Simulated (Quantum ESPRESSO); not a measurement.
Band-structure run of HoSb (part 1 of 3)

- system: HoSb (2 atoms in the cell)
- method: Kohn-Sham DFT of a periodic cell, PBEsol, SSSP 1.3 efficiency PBE, spin-polarised (Quantum ESPRESSO 7.5)

The structure derives from an entry of the Crystallography Open Database.

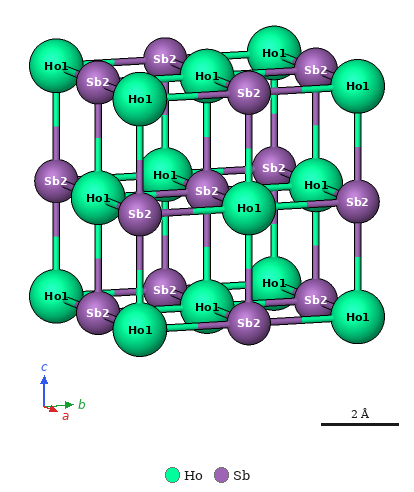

**Figure 1.** The input geometry (ball-and-stick view of the cell 4 times as large as that of the calculation, set on its symmetry axes, seen slightly off an axis; atoms are numbered from 1 in the order of the input). An atom can appear more than once, as a periodic image. Near neighbours in the periodic cell (some may lie outside the picture): Ho has 6 Sb at 3.06 Å; Sb has 6 Ho at 3.06 Å.

## The input
```
&CONTROL
  calculation = 'scf'
  prefix = 'pwscf'
  outdir = './tmp'
  pseudo_dir = './pseudo'
  tprnfor = .true.
  tstress = .true.
  disk_io = 'low'
/
&SYSTEM
  ibrav = 0
  nat = 2
  ntyp = 2
  ecutwfc = 55
  ecutrho = 440
  nbnd = 29
  input_dft = 'pbesol'
  occupations = 'smearing'
  smearing = 'fd'
  degauss = 0.00367493
  nspin = 2
  starting_magnetization(1) = 0.1905
  starting_magnetization(2) = 0
/
&ELECTRONS
  conv_thr = 4d-10
  electron_maxstep = 120
  mixing_beta = 0.3
/
ATOMIC_SPECIES
Ho   164.9303 Ho.paw.z_21.atompaw.wentzcovitch.v1.2.upf
Sb   121.7600 sb_pbe_v1.4.uspp.F.UPF
CELL_PARAMETERS angstrom
   0.0000000000    3.0650000000    3.0650000000
   3.0650000000    0.0000000000    3.0650000000
   3.0650000000    3.0650000000    0.0000000000
ATOMIC_POSITIONS crystal
Ho     0.0000000000    0.0000000000    0.0000000000
Sb     0.5000000000    0.5000000000    0.5000000000
K_POINTS automatic
8 8 8 0 0 0
```

## File bands.in
```
&CONTROL
  calculation = 'bands'
  prefix = 'pwscf'
  outdir = './tmp'
  pseudo_dir = './pseudo'
  disk_io = 'low'
  verbosity = 'high'
/
&SYSTEM
  ibrav = 0
  nat = 2
  ntyp = 2
  ecutwfc = 55
  ecutrho = 440
  nbnd = 29
  input_dft = 'pbesol'
  occupations = 'smearing'
  smearing = 'fd'
  degauss = 0.00367493
  nspin = 2
  starting_magnetization(1) = 0.1905
  starting_magnetization(2) = 0
/
&ELECTRONS
  conv_thr = 1d-08
  electron_maxstep = 120
  mixing_beta = 0.3
  diago_full_acc = .true.
  startingwfc = 'random'
/
ATOMIC_SPECIES
Ho   164.9303 Ho.paw.z_21.atompaw.wentzcovitch.v1.2.upf
Sb   121.7600 sb_pbe_v1.4.uspp.F.UPF
CELL_PARAMETERS angstrom
   0.0000000000    3.0650000000    3.0650000000
   3.0650000000    0.0000000000    3.0650000000
   3.0650000000    3.0650000000    0.0000000000
ATOMIC_POSITIONS crystal
Ho     0.0000000000    0.0000000000    0.0000000000
Sb     0.5000000000    0.5000000000    0.5000000000
K_POINTS crystal
60
 0.0000000000  0.0000000000  0.0000000000 1
 0.0625000000  0.0000000000  0.0625000000 1
 0.1250000000  0.0000000000  0.1250000000 1
 0.1875000000  0.0000000000  0.1875000000 1
 0.2500000000  0.0000000000  0.2500000000 1
 0.3125000000  0.0000000000  0.3125000000 1
 0.3750000000  0.0000000000  0.3750000000 1
 0.4375000000  0.0000000000  0.4375000000 1
 0.5000000000  0.0000000000  0.5000000000 1
 0.5000000000  0.0625000000  0.5625000000 1
 0.5000000000  0.1250000000  0.6250000000 1
 0.5000000000  0.1875000000  0.6875000000 1
 0.5000000000  0.2500000000  0.7500000000 1
 0.4375000000  0.3125000000  0.7500000000 1
 0.3750000000  0.3750000000  0.7500000000 1
 0.3375000000  0.3375000000  0.6750000000 1
 0.3000000000  0.3000000000  0.6000000000 1
 0.2625000000  0.2625000000  0.5250000000 1
 0.2250000000  0.2250000000  0.4500000000 1
 0.1875000000  0.1875000000  0.3750000000 1
 0.1500000000  0.1500000000  0.3000000000 1
 0.1125000000  0.1125000000  0.2250000000 1
 0.0750000000  0.0750000000  0.1500000000 1
 0.0375000000  0.0375000000  0.0750000000 1
 0.0000000000  0.0000000000  0.0000000000 1
 0.0625000000  0.0625000000  0.0625000000 1
 0.1250000000  0.1250000000  0.1250000000 1
 0.1875000000  0.1875000000  0.1875000000 1
 0.2500000000  0.2500000000  0.2500000000 1
 0.3125000000  0.3125000000  0.3125000000 1
 0.3750000000  0.3750000000  0.3750000000 1
 0.4375000000  0.4375000000  0.4375000000 1
 0.5000000000  0.5000000000  0.5000000000 1
 0.5250000000  0.4500000000  0.5250000000 1
 0.5500000000  0.4000000000  0.5500000000 1
 0.5750000000  0.3500000000  0.5750000000 1
 0.6000000000  0.3000000000  0.6000000000 1
 0.6250000000  0.2500000000  0.6250000000 1
 0.5833333333  0.2500000000  0.6666666667 1
 0.5416666667  0.2500000000  0.7083333333 1
 0.5000000000  0.2500000000  0.7500000000 1
 0.5000000000  0.2857142857  0.7142857143 1
 0.5000000000  0.3214285714  0.6785714286 1
 0.5000000000  0.3571428571  0.6428571429 1
 0.5000000000  0.3928571429  0.6071428571 1
 0.5000000000  0.4285714286  0.5714285714 1
 0.5000000000  0.4642857143  0.5357142857 1
 0.5000000000  0.5000000000  0.5000000000 1
 0.4821428571  0.4821428571  0.5357142857 1
 0.4642857143  0.4642857143  0.5714285714 1
 0.4464285714  0.4464285714  0.6071428571 1
 0.4285714286  0.4285714286  0.6428571429 1
 0.4107142857  0.4107142857  0.6785714286 1
 0.3928571429  0.3928571429  0.7142857143 1
 0.3750000000  0.3750000000  0.7500000000 1
 0.6250000000  0.2500000000  0.6250000000 1
 0.5937500000  0.1875000000  0.5937500000 1
 0.5625000000  0.1250000000  0.5625000000 1
 0.5312500000  0.0625000000  0.5312500000 1
 0.5000000000  0.0000000000  0.5000000000 1
```

Run on 2 threads of Arm Neoverse V1, 24 GiB of memory available, shared host.

Launched with:
```bash
OMP_NUM_THREADS=1 mpirun -n 2 pw.x -nk 2 -in pw.in > pw.out
OMP_NUM_THREADS=1 mpirun -n 2 pw.x -nk 2 -in bands.in > bands.out
```

## The program's output
```
This program is part of the open-source Quantum ESPRESSO suite
     for quantum simulation of materials; please cite
         "P. Giannozzi et al., J. Phys.:Condens. Matter 21 395502 (2009);
         "P. Giannozzi et al., J. Phys.:Condens. Matter 29 465901 (2017);
         "P. Giannozzi et al., J. Chem. Phys. 152 154105 (2020);
          URL
     in publications or presentations arising from this work. More details at

     file Ho.paw.z_21.atompaw.wentzcovitch.v1.2.upf: wavefunction(s)  6S 0P 5D 0D 4F 0F renormalized

     IMPORTANT: XC functional enforced from input :
     Exchange-correlation= PBESOL
                           (   1   4  10   8   0   0   0)
     Any further DFT definition will be discarded
     Please, verify this is what you really want

     Message from routine setup:
     using ibrav=0 with symmetry is DISCOURAGED, use correct ibrav instead

     K-points division:     npool     =       2
     Subspace diagonalization in iterative solution of the eigenvalue problem:
     a serial algorithm will be used

     G-vector sticks info
     --------------------
     sticks:   dense  smooth     PW     G-vecs:    dense   smooth      PW
     Sum        2053    1027    301                60495    21547    3479

     Using Slab Decomposition

     bravais-lattice index     =            0
     lattice parameter (alat)  =       8.1911  a.u.
     unit-cell volume          =     388.6136 (a.u.)^3
     number of atoms/cell      =            2
     number of atomic types    =            2
     number of electrons       =        36.00
     number of Kohn-Sham states=           29
     kinetic-energy cutoff     =      55.0000  Ry
     charge density cutoff     =     440.0000  Ry
     scf convergence threshold =      4.0E-10
     mixing beta               =       0.3000
     number of iterations used =            8  plain     mixing
     Exchange-correlation= PBESOL
                           (   1   4  10   8   0   0   0)

     celldm(1)=   8.191140  celldm(2)=   0.000000  celldm(3)=   0.000000
     celldm(4)=   0.000000  celldm(5)=   0.000000  celldm(6)=   0.000000

     crystal axes: (cart. coord. in units of alat)
               a(1) = (   0.000000   0.707107   0.707107 )
               a(2) = (   0.707107   0.000000   0.707107 )
               a(3) = (   0.707107   0.707107   0.000000 )

     reciprocal axes: (cart. coord. in units 2 pi/alat)
               b(1) = ( -0.707107  0.707107  0.707107 )
               b(2) = (  0.707107 -0.707107  0.707107 )
               b(3) = (  0.707107  0.707107 -0.707107 )

     PseudoPot. # 1 for Ho read from file:
     Ho.paw.z_21.atompaw.wentzcovitch.v1.2.upf
     Pseudo is Projector augmented-wave + core cor, Zval = 21.0
     Generated using ATOMPAW code
     Shape of augmentation charge: BESSEL
     Using radial grid of 1114 points,  8 beta functions with:
                l(1) =   0
                l(2) =   0
                l(3) =   1
                l(4) =   1
                l(5) =   2
                l(6) =   2
                l(7) =   3
                l(8) =   3
     Q(r) pseudized with 0 coefficients

     PseudoPot. # 2 for Sb read from file:
     sb_pbe_v1.4.uspp.F.UPF
     Pseudo is Ultrasoft + core correction, Zval = 15.0
     Generated by new atomic code, or converted to UPF format
     Using radial grid of  891 points,  6 beta functions with:
                l(1) =   0
                l(2) =   0
                l(3) =   1
                l(4) =   1
                l(5) =   2
                l(6) =   2
     Q(r) pseudized with  8 coefficients,  rinner =    1.350   1.350   1.350
                                                       1.350   1.350

     atomic species   valence    mass     pseudopotential
     Ho               21.00   164.93030     Ho( 1.00)
     Sb               15.00   121.76000     Sb( 1.00)

     Starting magnetic structure
     atomic species   magnetization
     Ho              0.191
     Sb              0.000

     48 Sym. Ops., with inversion, found

   Cartesian axes

     site n.     atom                  positions (alat units)
         1        Ho     tau(   1) = (   0.0000000   0.0000000   0.0000000  )
         2        Sb     tau(   2) = (   0.7071068   0.7071068   0.7071068  )

     number of k points=    29  Fermi-Dirac smearing, width (Ry)=  0.0037
                       cart. coord. in units 2pi/alat
        k(    1) = (   0.0000000   0.0000000   0.0000000), wk =   0.0019531
        k(    2) = (   0.0883883   0.0883883  -0.0883883), wk =   0.0156250
        k(    3) = (   0.1767767   0.1767767  -0.1767767), wk =   0.0156250
        k(    4) = (   0.2651650   0.2651650  -0.2651650), wk =   0.0156250
        k(    5) = (  -0.3535534  -0.3535534   0.3535534), wk =   0.0078125
        k(    6) = (   0.1767767   0.0000000   0.0000000), wk =   0.0117188
        k(    7) = (   0.2651650   0.0883883  -0.0883883), wk =   0.0468750
        k(    8) = (   0.3535534   0.1767767  -0.1767767), wk =   0.0468750
        k(    9) = (  -0.2651650  -0.4419417   0.4419417), wk =   0.0468750
        k(   10) = (  -0.1767767  -0.3535534   0.3535534), wk =   0.0468750
        k(   11) = (  -0.0883883  -0.2651650   0.2651650), wk =   0.0468750
        k(   12) = (   0.0000000  -0.1767767   0.1767767), wk =   0.0234375
        k(   13) = (   0.3535534   0.0000000   0.0000000), wk =   0.0117188
        k(   14) = (   0.4419417   0.0883883  -0.0883883), wk =   0.0468750
        k(   15) = (  -0.1767767  -0.5303301   0.5303301), wk =   0.0468750
        k(   16) = (  -0.0883883  -0.4419417   0.4419417), wk =   0.0468750
        k(   17) = (   0.0000000  -0.3535534   0.3535534), wk =   0.0234375
        k(   18) = (   0.5303301  -0.0000000   0.0000000), wk =   0.0117188
        k(   19) = (  -0.0883883  -0.6187184   0.6187184), wk =   0.0468750
        k(   20) = (   0.0000000  -0.5303301   0.5303301), wk =   0.0234375
        k(   21) = (  -0.7071068   0.0000000   0.0000000), wk =   0.0058594
        k(   22) = (   0.3535534   0.1767767   0.0000000), wk =   0.0468750
        k(   23) = (  -0.2651650  -0.4419417   0.6187184), wk =   0.0937500
        k(   24) = (  -0.1767767  -0.3535534   0.5303301), wk =   0.0468750
        k(   25) = (  -0.1767767  -0.5303301   0.7071068), wk =   0.0468750
        k(   26) = (  -0.0883883  -0.4419417   0.6187184), wk =   0.0937500
        k(   27) = (   0.0000000  -0.3535534   0.5303301), wk =   0.0468750
        k(   28) = (  -0.7071068   0.1767767  -0.0000000), wk =   0.0234375
        k(   29) = (  -0.7071068   0.3535534   0.0000000), wk =   0.0117188

     Dense  grid:    60495 G-vectors     FFT dimensions: (  60,  60,  60)

     Smooth grid:    21547 G-vectors     FFT dimensions: (  40,  40,  40)

     Generating pointlists ...
     new r_m :   0.2917 (alat units)  2.3892 (a.u.) for type    1
     new r_m :   0.2917 (alat units)  2.3892 (a.u.) for type    2

     Initial potential from superposition of free atoms

     starting charge      34.9957, renormalised to      36.0000
     Starting wfcs are   41 randomized atomic wfcs
     Checking if some PAW data can be deallocated...

     Self-consistent Calculation

     iteration #  1     ecut=    55.00 Ry     beta= 0.30
     Davidson diagonalization with overlap
     ethr =  1.00E-02,  avg # of iterations =  5.6

     total energy              =   -1002.67926003 Ry
     estimated scf accuracy    <       6.75944446 Ry

     total magnetization       =     6.66 Bohr mag/cell
     absolute magnetization    =     6.70 Bohr mag/cell

     iteration #  2     ecut=    55.00 Ry     beta= 0.30
     Davidson diagonalization with overlap
     ethr =  1.00E-02,  avg # of iterations =  2.0

     total energy              =   -1005.94563967 Ry
     estimated scf accuracy    <      16.10544061 Ry

     total magnetization       =     0.33 Bohr mag/cell
     absolute magnetization    =     0.33 Bohr mag/cell

     iteration #  3     ecut=    55.00 Ry     beta= 0.30
     Davidson diagonalization with overlap
     ethr =  1.00E-02,  avg # of iterations =  2.0

     total energy              =   -1003.01162741 Ry
     estimated scf accuracy    <       7.12108105 Ry

     total magnetization       =     0.49 Bohr mag/cell
     absolute magnetization    =     0.52 Bohr mag/cell

     iteration #  4     ecut=    55.00 Ry     beta= 0.30
     Davidson diagonalization with overlap
     ethr =  1.00E-02,  avg # of iterations =  2.1

     total energy              =   -1012.82732154 Ry
     estimated scf accuracy    <      62.07798042 Ry

     total magnetization       =     0.73 Bohr mag/cell
     absolute magnetization    =     0.75 Bohr mag/cell

     iteration #  5     ecut=    55.00 Ry     beta= 0.30
     Davidson diagonalization with overlap
     ethr =  1.00E-02,  avg # of iterations =  1.1

     total energy              =   -1023.73876409 Ry
     estimated scf accuracy    <      67.57990644 Ry

     total magnetization       =     0.65 Bohr mag/cell
     absolute magnetization    =     0.66 Bohr mag/cell

     iteration #  6     ecut=    55.00 Ry     beta= 0.30
     Davidson diagonalization with overlap
     ethr =  1.00E-02,  avg # of iterations =  4.7

     total energy              =   -1023.22577732 Ry
     estimated scf accuracy    <      87.84012806 Ry

     total magnetization       =     0.36 Bohr mag/cell
     absolute magnetization    =     0.37 Bohr mag/cell

     iteration #  7     ecut=    55.00 Ry     beta= 0.30
     Davidson diagonalization with overlap
     ethr =  1.00E-02,  avg # of iterations =  1.0

     total energy              =   -1019.63239181 Ry
     estimated scf accuracy    <      86.89559955 Ry

     total magnetization       =     0.38 Bohr mag/cell
     absolute magnetization    =     0.38 Bohr mag/cell

     iteration #  8     ecut=    55.00 Ry     beta= 0.30
     Davidson diagonalization with overlap
     ethr =  1.00E-02,  avg # of iterations =  1.0

     negative rho (up, down):  7.181E-03 4.279E-03

     total energy              =    -980.69993195 Ry
     estimated scf accuracy    <      82.04555335 Ry

     total magnetization       =     0.43 Bohr mag/cell
     absolute magnetization    =     0.43 Bohr mag/cell

     iteration #  9     ecut=    55.00 Ry     beta= 0.30
     Davidson diagonalization with overlap
     ethr =  1.00E-02,  avg # of iterations =  3.0

     negative rho (up, down):  1.414E-02 8.091E-03

     total energy              =   -1027.34869902 Ry
     estimated scf accuracy    <      18.57462897 Ry

     total magnetization       =     0.22 Bohr mag/cell
     absolute magnetization    =     0.22 Bohr mag/cell

     iteration # 10     ecut=    55.00 Ry     beta= 0.30
     Davidson diagonalization with overlap
     ethr =  1.00E-02,  avg # of iterations =  2.0

     total energy              =    -997.72885148 Ry
     estimated scf accuracy    <      28.48283026 Ry

     total magnetization       =     0.82 Bohr mag/cell
     absolute magnetization    =     0.82 Bohr mag/cell

[... 86 further cycles ...]
     iteration # 97     ecut=    55.00 Ry     beta= 0.30
     Davidson diagonalization with overlap
     ethr =  5.93E-06,  avg # of iterations =  1.0

     total energy              =   -1006.04367065 Ry
     estimated scf accuracy    <       0.00024991 Ry

     total magnetization       =    -0.02 Bohr mag/cell
     absolute magnetization    =     0.36 Bohr mag/cell

     iteration # 98     ecut=    55.00 Ry     beta= 0.30
     Davidson diagonalization with overlap
     ethr =  6.94E-07,  avg # of iterations =  2.0

     total energy              =   -1006.04359746 Ry
     estimated scf accuracy    <       0.00142764 Ry

     total magnetization       =     0.01 Bohr mag/cell
     absolute magnetization    =     0.35 Bohr mag/cell

     iteration # 99     ecut=    55.00 Ry     beta= 0.30
     Davidson diagonalization with overlap
     ethr =  6.94E-07,  avg # of iterations =  1.9

     total energy              =   -1006.04374906 Ry
     estimated scf accuracy    <       0.00043187 Ry

     total magnetization       =    -0.07 Bohr mag/cell
     absolute magnetization    =     0.38 Bohr mag/cell

     iteration #100     ecut=    55.00 Ry     beta= 0.30
     Davidson diagonalization with overlap
     ethr =  6.94E-07,  avg # of iterations =  1.0

     total energy              =   -1006.04379148 Ry
     estimated scf accuracy    <       0.00004362 Ry

     total magnetization       =    -0.01 Bohr mag/cell
     absolute magnetization    =     0.35 Bohr mag/cell

     iteration #101     ecut=    55.00 Ry     beta= 0.30
     Davidson diagonalization with overlap
     ethr =  1.21E-07,  avg # of iterations =  1.0

     total energy              =   -1006.04379466 Ry
     estimated scf accuracy    <       0.00000053 Ry

     total magnetization       =    -0.02 Bohr mag/cell
     absolute magnetization    =     0.36 Bohr mag/cell

     iteration #102     ecut=    55.00 Ry     beta= 0.30
     Davidson diagonalization with overlap
     ethr =  1.47E-09,  avg # of iterations =  3.8

     total energy              =   -1006.04379494 Ry
     estimated scf accuracy    <       0.00000008 Ry

     total magnetization       =    -0.03 Bohr mag/cell
     absolute magnetization    =     0.36 Bohr mag/cell

     iteration #103     ecut=    55.00 Ry     beta= 0.30
     Davidson diagonalization with overlap
     ethr =  2.20E-10,  avg # of iterations =  2.6

     total energy              =   -1006.04379506 Ry
     estimated scf accuracy    <       0.00000031 Ry

     total magnetization       =    -0.03 Bohr mag/cell
     absolute magnetization    =     0.36 Bohr mag/cell

     iteration #104     ecut=    55.00 Ry     beta= 0.30
     Davidson diagonalization with overlap
     ethr =  2.20E-10,  avg # of iterations =  1.9

     total energy              =   -1006.04379508 Ry
     estimated scf accuracy    <       0.00000004 Ry

     total magnetization       =    -0.02 Bohr mag/cell
     absolute magnetization    =     0.36 Bohr mag/cell

     iteration #105     ecut=    55.00 Ry     beta= 0.30
     Davidson diagonalization with overlap
     ethr =  1.07E-10,  avg # of iterations =  1.8

     total energy              =   -1006.04379512 Ry
     estimated scf accuracy    <       0.00000005 Ry

     total magnetization       =    -0.03 Bohr mag/cell
     absolute magnetization    =     0.36 Bohr mag/cell

     iteration #106     ecut=    55.00 Ry     beta= 0.30
     Davidson diagonalization with overlap
     ethr =  1.07E-10,  avg # of iterations =  1.5

     Magnetic moment per site  (integrated on atomic sphere of radius R)
     atom   1 (R=0.292)  charge= 18.9243  magn= -0.0427
     atom   2 (R=0.292)  charge= 13.2790  magn=  0.0175

     End of self-consistent calculation

 ------ SPIN UP ------------

          k = 0.0000 0.0000 0.0000 (  2685 PWs)   bands (ev):

   -35.3517 -16.2472 -16.2472 -16.2143 -16.2143 -16.2143 -10.5163 -10.5163
   -10.5163   1.7507  10.4836  10.4836  10.4836  10.9729  10.9729  10.9729
    11.3703  13.1119  13.1119  13.1119  13.5629  13.5629  13.5629  14.4349
    14.4349  15.8363  18.7951  24.2615  24.2615

          k = 0.0884 0.0884-0.0884 (  2698 PWs)   bands (ev):

   -35.3511 -16.2484 -16.2484 -16.2142 -16.2139 -16.2139 -10.5359 -10.5148
   -10.5148   1.9298  10.4749  10.4749  10.4839  10.6899  10.9286  10.9286
    11.3707  11.9284  12.3074  12.3074  13.8808  13.8808  14.0160  15.4564
    15.4564  16.9293  19.3768  22.4339  23.2668

          k = 0.1768 0.1768-0.1768 (  2683 PWs)   bands (ev):

   -35.3499 -16.2512 -16.2512 -16.2140 -16.2127 -16.2127 -10.5825 -10.5112
   -10.5112   2.4187   9.4194  10.4561  10.4561  10.4849  10.7252  10.7252
    11.3422  11.4509  11.5960  11.5960  14.2533  14.4871  14.4871  17.1422
    17.1422  18.3008  20.1419  21.5810  21.5810
```

The PBEsol band structure behind this (2 atoms in its input) took 13 min on 2 MPI ranks of Arm Neoverse V1. The machine was shared with other jobs.
